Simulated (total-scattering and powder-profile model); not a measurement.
# A simulated diffractometer scan of VAu₄

VAu₄ (space group I4/m, No. 87), with a = 6.491 Å and c = 4.030 Å (computed by DFT). The scan is simulated, not measured: kinematic lines for Mo Kα₁ and Kα₂ radiation, an instrument's peak width, crystallites of 100 nm and a microstrain of 0.05 %, a background and counting noise; each point is the mean of four steps.

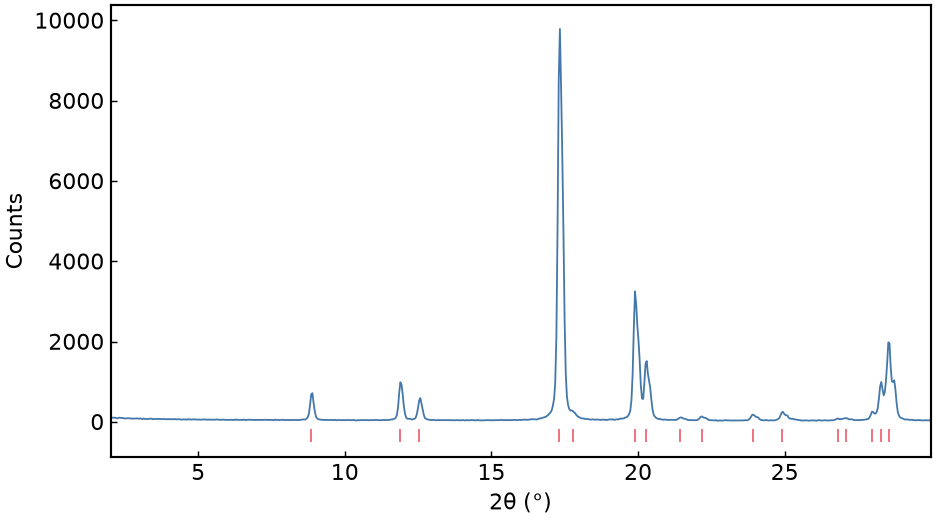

The ticks mark the lines that reach 0.4 % of the strongest; all eight that reach 3 % of the strongest form maxima of their own. The highest peak, at 17.33°, is (211) with d = 2.355 Å. Kα₂ sets a second peak of half the height beside each line, 0.18° higher for (132) at 28.6°, where a line is 0.14° wide.
